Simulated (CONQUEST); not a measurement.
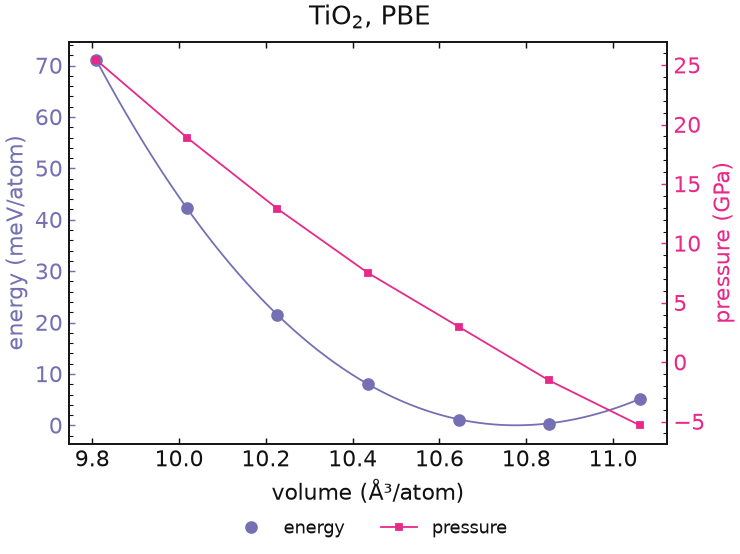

The plot gives the computed energy and pressure against volume for TiO₂, space group P4_2/mnm (No. 136).

Cell as given: a = 2.959 Å, b = 4.600 Å, c = 4.600 Å, α = 90.00°, β = 90.00°, γ = 90.00°; 6 atoms.

Calculation (CONQUEST 1.3): DFT in numerical atomic orbitals with pseudopotentials, no spin polarisation; energies at scaled volumes of the given cell, shape and fractions fixed, counted from the fit's minimum, third-order Birch-Murnaghan fit. Level: PBE.

| setting | value |
| --- | --- |
| k mesh | 9×6×6 |
| occupations | Fermi–Dirac |
| smearing width | 0.05 eV |
| potentials | PseudoDojo NC PBE |
| program settings | basis SZP, grid points 32,48,48 |

Question: How stiff is the solid, and where is its volume at rest?

Answer: A third-order Birch–Murnaghan fit gives V0 = 10.78 Å³/atom, B0 = 226 GPa and B′ = 3.8.

Question: Read off the course of the pressure.

Answer: It falls from 25.43 GPa at volume 9.81 Å³/atom to −5.31 GPa at 11.06 Å³/atom, and changes sign near 10.78 Å³/atom.

Keep in mind: small atomic basis; shape and atomic fractions are frozen while scaling, which makes layered, chain and framework solids too stiff.

Run time: the PBE equation of state behind this took 9.4 min of wall time on one thread of Intel Xeon 6975P-C (Granite Rapids). The host was shared, so the time is rough.
